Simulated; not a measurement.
# Run report: PH₃, single-point calculation

- system: PH₃
- method: RHF-CCSD(T), frozen core/def2-TZVPPD

The geometry comes from this level: PBE0-D4/def2-TZVP.

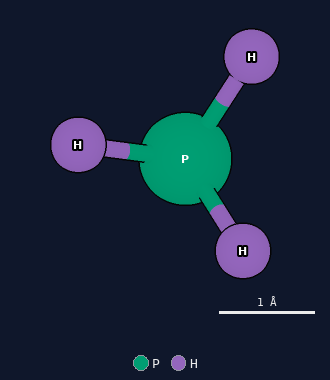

*The structure (ball-and-stick view, seen at a tilt).*

Bond lengths as drawn: H–P 1.42 Å.

## Results in brief

- outcome: converged
- total energy: −9325.0864 eV
- mean-field energy: −9319.4617 eV
- CCSD correlation: −5.4367 eV
- (T) correction: −0.1880 eV
- T1 diagnostic: 0.014
- SCF solution under orbital rotations: stable
- hardware: 2 CPU threads, shared host
- wall time: 0.8 s (CPU time 1.5 s)
- peak memory: 0.27 GiB

## The input
```yaml
crystal:
  periodic: [false, false, false]
  atoms:
    - {symbol: P, position_ang: [0.355645, -0.242323, 1.328652]}
    - {symbol: H, position_ang: [0.681311, -0.185444, 2.709343]}
    - {symbol: H, position_ang: [-1.025137, -0.450685, 1.584297]}
    - {symbol: H, position_ang: [0.203099, 1.165499, 1.228034]}
basis:
  gaussian: {orbitals: "def2-TZVPPD.json"}
correlation: {method: ccsd_t}
```

## What the program printed
```
Functional definition: HF
  name "HF"
  cite "Fock, Z. Phys. 61, 126 (1930) doi:10.1007/BF01340294"
  parent pbe
  exchange = exact_x
  correlation = 0
541 factors; integrals over basis functions are off by at most 1.1e-3 eV
mean field evaluation 1: about -9318.8668 eV, gradient 9.6e0 eV
mean field evaluation 2: about -9318.8675 eV, gradient 9.6e0 eV
mean field evaluation 4: about -9319.4540 eV, gradient 1.1e0 eV
mean field evaluation 8: about -9319.4617 eV, gradient 5.8e-4 eV
mean field -9319.46172257 eV, -342.4839013463 hartree, gradient 1.8e-6 eV, S^2 0.000000; 0 other end points of the search recorded, 0 dependent functions left out
5 core orbitals not correlated: weight in the atoms' cores, before any rotation towards them, 1.000 or more for the frozen orbitals, at most 0.000 for the correlated occupied ones
reference -9319.46172257 eV, -342.4839013463 hartree; 4, 4 occupied and 90, 90 virtual orbitals, 541 factors
second order -4.66163960 eV of doubles, -0.00000000 eV of singles
cycle   1  -5.21956597 eV  change   -5.6e-1 eV  update   5.8e-2
cycle   2  -5.42722172 eV  change   -2.1e-1 eV  update   2.0e-2
cycle   3  -5.43920770 eV  change   -1.2e-2 eV  update   5.5e-3
cycle   4  -5.43717589 eV  change    2.0e-3 eV  update   1.8e-3
cycle   5  -5.43664075 eV  change    5.4e-4 eV  update   4.8e-4
cycle   6  -5.43664450 eV  change   -3.8e-6 eV  update   1.4e-4
cycle   7  -5.43666654 eV  change   -2.2e-5 eV  update   4.4e-5
cycle   8  -5.43666701 eV  change   -4.6e-7 eV  update   1.3e-5
cycle   9  -5.43666440 eV  change    2.6e-6 eV  update   3.6e-6
perturbative correction -0.18796971 eV, -0.0069077596 hartree
Total energy: -9325.08635668 eV, -342.6906028376 hartree
```
